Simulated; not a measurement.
## Electron–phonon renormalisation of the gap of AlAs

Aim: by how much do lattice vibrations shift the gap of AlAs at 0 K and on heating?

Calculated with an electronic-structure code; DFT PBE, scalar-relativistic, plane waves, PAW.

## Step 1: Starting point

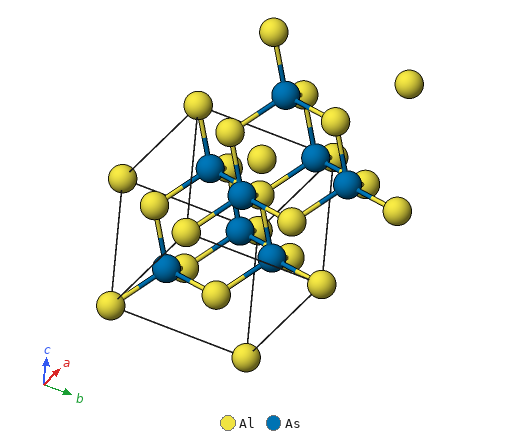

The starting structure, seen from a free direction (aluminium yellow, arsenic blue). 2×1×1 cells are drawn. This picture shows the conventional cell, with its axes. Bonds to atoms that aren't drawn are left out. Some periodic images of atoms are drawn too.

Coordinates:

```cif
data_structure
_symmetry_space_group_name_H-M 'P 1'
_symmetry_Int_Tables_number 1
_cell_length_a 4.0028
_cell_length_b 4.0028
_cell_length_c 4.0028
_cell_angle_alpha 60.000
_cell_angle_beta 60.000
_cell_angle_gamma 60.000
_cell_volume 45.35
loop_
_atom_site_label
_atom_site_type_symbol
_atom_site_fract_x
_atom_site_fract_y
_atom_site_fract_z
_atom_site_occupancy
Al1 Al 0.00000 0.00000 0.00000 1
As2 As 0.75000 0.75000 0.75000 1
```

## Step 2: The cell as tabulated

The cell keeps its given size, so that the results do not carry the functional's error in volume. Symmetry or small forces leave the ions in place.

Contents of input.yaml:

```yaml
crystal:
  lattice:
    - [0.0, 2.8304, 2.8304]
    - [2.8304, 0.0, 2.8304]
    - [2.8304, 2.8304, 0.0]
  atoms:
    - { symbol: Al, position: [0.0, 0.0, 0.0] }
    - { symbol: As, position: [0.75, 0.75, 0.75] }
kpoints:
  mp_grid: { grid: [8, 8, 8] }
hamiltonian:
  xc: pbe
scf:
  occupations: { method: gaussian, width: 0.02 }
output:
  forces: true
  stress: true
  eigenvalues: true
  populations: true
  write_density: true
  write_potential: true
  elf: true
  volumetric_format: npy
```

Command:

```console
$ dft run input.yaml --threads 8 --pin off --max-ram 16384MiB --backend cpu --events-out ev --progress --plain --runs-dir out
```

Numbers of over 12 decimals in the logs are rounded to 6 here.

The program printed:

```text
Engine: dft, aarch64-unknown-linux-gnu
Pseudopotentials: kind: paw
Pseudopotential: Al, paw, valence charge 3, recommended cutoff 420 eV (normal), Al.paw
Pseudopotential: As, paw, valence charge 15, recommended cutoff 420 eV (normal), As.paw
Functional definition: PBE
  parameter kappa = 0.804
  parameter beta = 0.066725
  exchange = pbe_x(kappa = kappa, mu = beta*pi^2/3)
  correlation = pbe_c(beta = beta)
Crystal: 2 atoms, lattice volume = 45.350 Å³
Basis set: ecut = 420 eV, 893 PW (Γ), exchange–correlation on 54×54×54 points (8 copies of the dense FFT grid, shifted against one another)
Bands: 13, of which v1, the nominal top of the filled ones, is band 9 counted from 1 (8 counted from 0)
Symmetry: 24 space group operations
Space group: F-43m (ITA 216), of the structure as read, at distance tolerance 3.6e-5 Å
k-points: 29 of 512 (time reversal used)
Non-local potential: Al, projectors of the file, l = 0: 2, l = 1: 2, l = 2: 1
Non-local potential: As, projectors of the file, l = 0: 2, l = 1: 2, l = 2: 3, l = 3: 1
PAW form: soft (Blöchl's): semilocal exchange-correlation on the pseudo side does not see the compensation charge
PAW one-centre angular grid: Al, 110 points (default); XC on 64 Gauss nodes
PAW one-centre angular grid: As, 590 points (default); XC on 64 Gauss nodes
Initial density: superposition of atomic densities (neutral atoms: chi_scale 0, normalization atom), corrected by the library's trained network
Initial wavefunctions: pseudopotential atomic-orbital guess
Functional: x = pbe(κ = 0.804, μ = 0.219515), c = pbe(β = 0.066725)
SCF iter   1: F=—  HF=-5394.602280 eV  |F-HF|=—  |Δ(HF+E_count)|=         —  Δρ=1.65e-3  dr2=2.26e-3  ethr=1.77e-3  ⟨swp⟩=6.1  Hψ=2339  notcnv=0
preconditioner: auto → none  [insulator: Δε(μ)=1.420 eV  Ē_g=9.908 eV  σ=0.020 eV  W_gap=1.00  n_scr=14 (ndim 8)  ℏωp=15.6 eV  f_vac=0.006  D(μ)=0.00/eV (n_scr^D=0)  ε∞_Penn≈3.5]
SCF iter   2: F=—  HF=-5394.601575 eV  |F-HF|=—  |Δ(HF+E_count)|=   7.05e-4  Δρ=4.86e-4  dr2=1.04e-4  ethr=1.26e-5  ⟨swp⟩=2.1  Hψ=807  notcnv=0
SCF iter   3: F=—  HF=-5394.601616 eV  |F-HF|=—  |Δ(HF+E_count)|=   4.09e-5  Δρ=1.96e-4  dr2=1.21e-5  ethr=5.77e-7  ⟨swp⟩=1.9  Hψ=463  notcnv=0
SCF iter   4: F=—  HF=-5394.601586 eV  |F-HF|=—  |Δ(HF+E_count)|=   3.05e-5  Δρ=2.07e-5  dr2=9.71e-8  ethr=6.71e-8  ⟨swp⟩=2.0  Hψ=493  notcnv=0
iter 5 did not close the SCF: its close was put off for the readings that it lacked (scf_convergence_deferred on its scf_iter line)
SCF iter   5: F=-5394.601586 eV  HF=-5394.601586 eV  |F-HF|=1.53e-8  |Δ(HF+E_count)|=   1.63e-7  Δρ=2.79e-6  dr2=4.01e-9  ethr=5.39e-10  ⟨swp⟩=2.0  Hψ=638  notcnv=0
SCF iter   6: F=-5394.601586 eV  HF=-5394.601586 eV  |F-HF|=6.69e-10  |Δ(HF+E_count)|=   6.85e-9  Δρ=1.11e-6  dr2=2.94e-10  ethr=2.23e-11  ⟨swp⟩=4.9  Hψ=1872  notcnv=0
SCF 1 converged in 6 iterations: F = -5394.601586 eV  dr2 = 2.94e-10
  greatest PAW one-centre occupation: 0.999 electrons in one spin orbital (limit 2), on the As atom at site 1 (counted from 0), in its partial waves of l = 2
SCF converged after 6 iterations
Free energy (F): -5394.601586 eV
Harris-Foulkes:  -5394.601586 eV  (|F-HF|=6.69e-10)
Internal energy: -5394.601586 eV  (E = F + TS)
E sigma→0 (E₀):  -5394.601586 eV
Fermi energy:    7.089464 eV
--- Per-component energies (eV) ---
  E_band       = -266.311867
  E_kinetic    = 126.813924
  E_local      = -2113.596806  (includes V_loc(G=0)·N_el)
  E_nonlocal   = -659.939318
  E_hartree    = 1130.642569
  E_xc         = -119.114237
  E_vxc        = -108.460291  (∫ρ·V_xc dr)
  E_paw        = -2303.071665  (= ΣΔE_a)
  E_vpaw       = 227.585465  (= ΣTr[D̂ρ^β])
  E_aug_tail   = 0.000006  (compensation charges beyond the density's cutoff)
  E_ewald      = -1456.336059
  E_smearing   = -0.000000  (= −TS)
  E_closure    = 0.000000  (closes the sum)
  Σ components = -5394.601586   (vs F -5394.601586, Δ=0.00e0)
--- Forces (eV/Å), atoms counted from 1 ---
  atom   1  Al    -0.00000000     0.00000000    -0.00000000
  atom   2  As     0.00000000     0.00000000    -0.00000000
  max |Σ_I F_I| component: 1.91e-16 eV/Å
--- Stress (GPa, compression-positive) ---
        2.586561      -0.000000      -0.000000
        0.000000       2.586561       0.000000
       -0.000000       0.000000       2.586561
  P = ⅓ Tr σ = 2.5866 GPa (25.866 kbar)
--- Band table (eV; the first three rows and the last of 29) ---
  k-point 0: bands = [... 5 lower, -5.4965, 6.3671, 6.3671, 6.3671, 8.4211, 10.6706, 10.6706, 10.6706]
  k-point 1: bands = [... 5 lower, -5.3438, 4.9437, 6.2069, 6.2069, 9.1675, 10.9518, 10.9518, 11.0734]
  k-point 2: bands = [... 5 lower, -4.9203, 2.9885, 5.8906, 5.8906, 8.9908, 11.2919, 11.2919, 12.8236]
  k-point 28: bands = [... 5 lower, -3.5011, 1.2909, 3.1984, 3.5536, 10.6960, 12.0178, 12.0829, 12.4338]
--- Löwdin populations: 2 sites ---
  site symbol       q [e]
     0     Al      2.5999
     1     As     15.3485
  spilling = 0.002868 (of n_electrons = 18.000000)
```

Wall time 0.44 s (8 threads of Arm Neoverse V2, shared host); peak memory 0.34 GiB; 2.1 s of CPU time.

Numbers from this step:

```yaml
free_energy: -5394.6016 eV
pressure: 2.587 GPa
energy_per_atom: -2697.3008 eV
volume_per_atom: 22.67 Å³/atom
vbm_k: 0, 0, 0
cbm_k: 0, -0.5, -0.5
gap_on_the_ground_state_mesh: 1.445 eV
direct_gap_on_the_ground_state_mesh: 2.054 eV
```

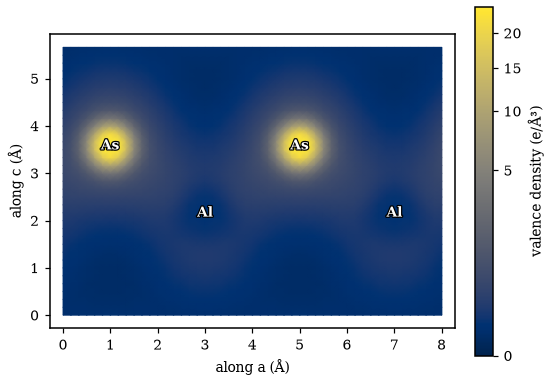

Valence density in the ac plane of a cell with a along [110], b along [-110] and c along [001] of the cube at fractional y = 0.000, with atoms of Al and As within 0.2 Å of it. It is the smooth field of the valence electrons, not physical close to the nuclei. The map starts off the cell's origin, so that atoms lie inside it. The colour scale is stretched toward low values.

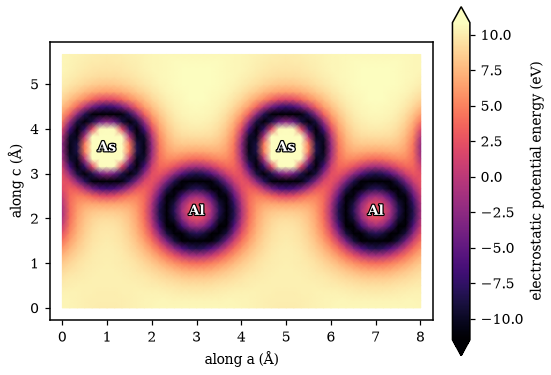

Electrostatic potential energy in the ac plane of a cell with a along [110], b along [-110] and c along [001] of the cube at fractional y = 0.000, with atoms of Al and As within 0.2 Å of it. With pseudopotentials it is smooth inside the atoms' cores, unlike the true potential. The map starts off the cell's origin, so that atoms lie inside it.

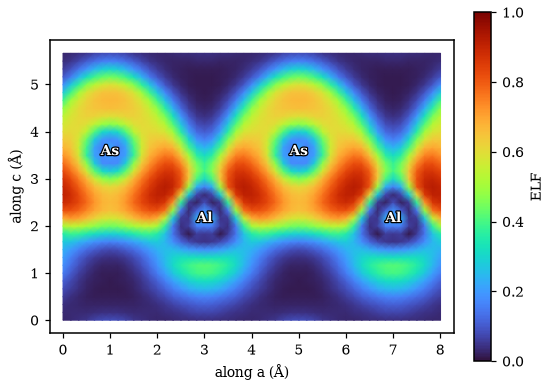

ELF in the ac plane of a cell with a along [110], b along [-110] and c along [001] of the cube at fractional y = 0.000, with atoms of Al and As within 0.2 Å of it. It is the smooth field of the valence electrons, not physical close to the nuclei. The map starts off the cell's origin, so that atoms lie inside it.

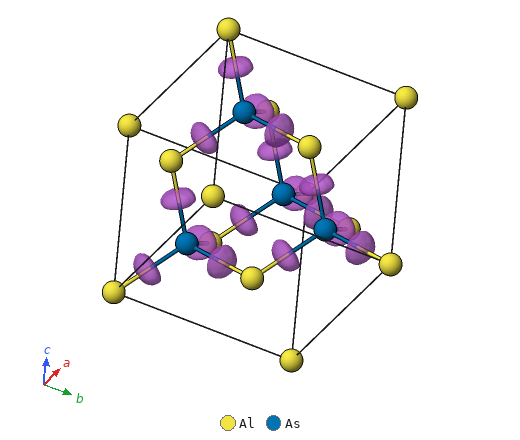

Surface of ELF = 0.84. Bonds to atoms that aren't drawn are left out.

At this level the gap is 1.44 eV on the k-mesh of the self-consistent run, which can miss the band edges.

## Step 3: Curvature at the band edges

The curvature is taken from levels at small steps around each extremum, in 13 directions and at two step lengths.

input.yaml, the sections that differ from step 2:

```yaml
scf:
  occupations: { method: gaussian, width: 0.01 }
  n_extra_bands: 8
output:
  eigenvalues: true
  eigenstates:
    kpoints:
      - [0.0, -0.5, -0.5]
      - [0.0, -0.496396223, -0.496396223]
      - [0.003603777, -0.5, -0.496396223]
      - [0.003603777, -0.496396223, -0.5]
      - [0.002548255, -0.497451745, -0.494903489]
      - [-0.002548255, -0.497451745, -0.5]
      - [0.002548255, -0.494903489, -0.497451745]
      - [-0.002548255, -0.5, -0.497451745]
      [... 204 more points cut here ...]
checkpoint:
  read: start.run
  write: ck
  compress: false
  write_wavefunctions: false
  write_every: 100000
# crystal, kpoints, hamiltonian: as in step 2
```

The program printed:

```text
Warning: checkpoint.read: basis.xc_grid differs: saved 2, current 1 (points along each axis for each point of the dense box; where the key is left out runs that use forces, runs that use the stress, dielectric runs by a finite field, finite-displacement phonons, runs of phonons.displacement_patterns under a GGA or a meta-GGA, phonons by method: dfpt, dielectric runs by the response, runs on support functions, runs on [...]
[...]
Crystal: 2 atoms, lattice volume = 45.350 Å³
Basis set: ecut = 420 eV, 893 PW (Γ)
Bands: 17, of which v1, the nominal top of the filled ones, is band 9 counted from 1 (8 counted from 0)
Symmetry: 24 space group operations
[...]
k-points: 29 of 512 (time reversal used)
[...]
iter 1 solved again at ethr=2.10e-7 eV; its pass at ethr=3.10e-3 eV (dr2=3.78e-5 eV) is discarded
SCF iter   1: F=—  HF=-5394.601638 eV  |F-HF|=—  |Δ(HF+E_count)|=         —  Δρ=1.73e-6  dr2=6.16e-10  ethr=2.10e-7  ⟨swp⟩=2.9  Hψ=4004  notcnv=0
eigensolver tolerance schedule: the retry pair's looser diagonalisation over-reported the residual by 61445.93 of it (diagonalisation noise at an unbounded share of the residual, at the tolerance the schedule requests for it); recorded, not acted on — ethr = c·dr2/N_el stays at c = 1.0e-1
[...]
SCF iter   2: F=-5394.601638 eV  HF=-5394.601638 eV  |F-HF|=2.06e-10  |Δ(HF+E_count)|=   1.84e-8  Δρ=1.23e-6  dr2=3.70e-10  ethr=3.42e-12  ⟨swp⟩=3.9  Hψ=1366  notcnv=0
SCF 1 converged in 2 iterations: F = -5394.601638 eV  dr2 = 3.70e-10
[...]
NSCF: frozen V_eff on 212 k-points
SCF converged after 2 iterations
Free energy (F): -5394.601638 eV
[...]
Internal energy: -5394.601638 eV  (E = F + TS)
E sigma→0 (E₀):  -5394.601638 eV
Fermi energy:    7.089452 eV
[...]
--- Band table (eV; the first three rows and the last of 29) ---
  k-point 0: bands = [... 5 lower, -5.4965, 6.3671, 6.3671, 6.3671, 8.4212, 10.6706, 10.6706, 10.6706, ... 4 higher]
  k-point 1: bands = [... 5 lower, -5.3438, 4.9437, 6.2069, 6.2069, 9.1675, 10.9518, 10.9518, 11.0734, ... 4 higher]
  k-point 2: bands = [... 5 lower, -4.9203, 2.9885, 5.8905, 5.8905, 8.9908, 11.2919, 11.2919, 12.8236, ... 4 higher]
  k-point 28: bands = [... 5 lower, -3.5011, 1.2909, 3.1983, 3.5536, 10.6960, 12.0178, 12.0829, 12.4338, ... 4 higher]
```

Wall time 1.4 s (8 threads); peak memory 0.34 GiB; 9.5 s of CPU time.

This step gave:

| Item | Value |
| --- | --- |
| gap | 1.445 eV |
| least direct gap at the extrema | 2.054 eV |

Principal masses from central differences at 0.008 and 0.03 1/Å; none where several bands meet, where no mass tensor could be fitted or where the gap at the point is too small for a parabola. Band extrema:

| band | point | k1 | k2 | k3 | valleys in the zone | degeneracy | E - E_VBM (eV) | direct gap there (eV) | m1 (m_e) | m2 (m_e) | m3 (m_e) | DOS mass of one valley (m_e) | conductivity mass (m_e) | non-parabolicity (1/eV) |
| --- | --- | --- | --- | --- | --- | --- | --- | --- | --- | --- | --- | --- | --- | --- |
| conduction | X | 0 | -0.5 | -0.5 | 3 | 1 | 1.445 | 3.611 | 0.238 | 0.238 | 0.849 | 0.364 | 0.314 | - |
| conduction | Γ | 0 | 0 | 0 | 1 | 1 | 2.054 | 2.054 | 0.114 | 0.114 | 0.114 | 0.114 | 0.114 | 0.63 |
| conduction | L | 0 | 0 | -0.5 | 4 | 1 | 2.149 | 2.97 | 0.144 | 0.144 | 1.66 | 0.325 | 0.207 | - |
| valence | Γ | 0 | 0 | 0 | 1 | 3 | 0 | 2.054 | - | - | - | - | - | - |

Cartesian directions of the cell. Directional masses, by row:

| band | point | branch from the edge | offset from the edge (eV) | m along 100 (m_e) | m along 010 (m_e) | m along 001 (m_e) | m along 110 (m_e) | m along 101 (m_e) | m along 011 (m_e) | m along 111 (m_e) |
| --- | --- | --- | --- | --- | --- | --- | --- | --- | --- | --- |
| conduction | X | 1 | 0 | 0.847 | 0.238 | 0.238 | 0.372 | 0.372 | 0.239 | 0.314 |
| conduction | Γ | 1 | 0 | 0.114 | 0.114 | 0.114 | 0.114 | 0.114 | 0.114 | 0.114 |
| conduction | L | 1 | 0 | 0.207 | 0.207 | 0.207 | 0.368 | 0.144 | 0.144 | 0.16 |
| valence | Γ | 1 | 0 | 0.481 | 0.481 | 0.481 | 5.13 | 5.13 | 5.13 | 1.22 |
| valence | Γ | 2 | 0 | 0.481 | 0.481 | 0.481 | 0.481 | 0.481 | 0.481 | 1.22 |
| valence | Γ | 3 | 0 | 0.12 | 0.12 | 0.12 | 0.0977 | 0.0977 | 0.0977 | 0.092 |

Band alignment, in eV, zero at the valence-band maximum:

|  | energy (eV) |
| --- | --- |
| conduction X | 1.45 |
| conduction Γ | 2.05 |
| conduction L | 2.15 |
| valence Γ | 0.00 |
| valence Γ | 0.00 |
| valence Γ | 0.00 |

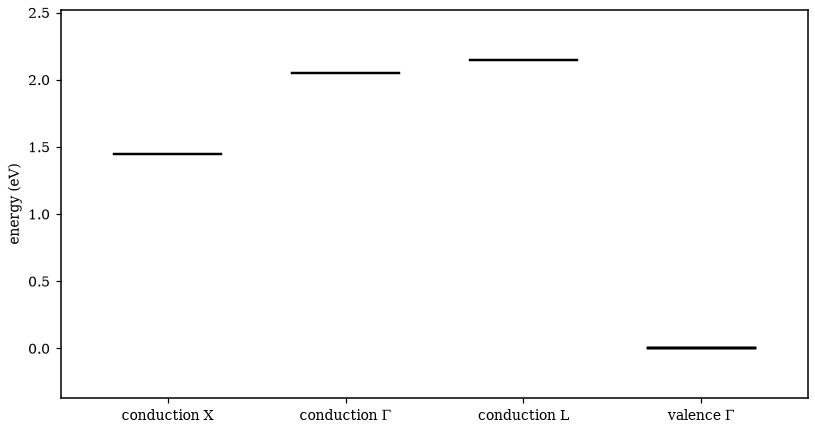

Band alignment.

The refined gap is 1.445 eV, within a few meV of the value on the ground-state mesh. The valence top is threefold here, which spin–orbit coupling would split.

[end of part 1 of 5]

[Launcher and loader lines and one remark on files are left out of these logs.]

[Logs are printed without paths, hosts, clocks, repeated set-up lines and the standing remarks that a program may print on its own settings, such as how far it seeks lower states.]

[Hosts, paths, dates, database ids (printed as entryN), source tags and the programs' standing remarks are cut or masked in the printed files.]
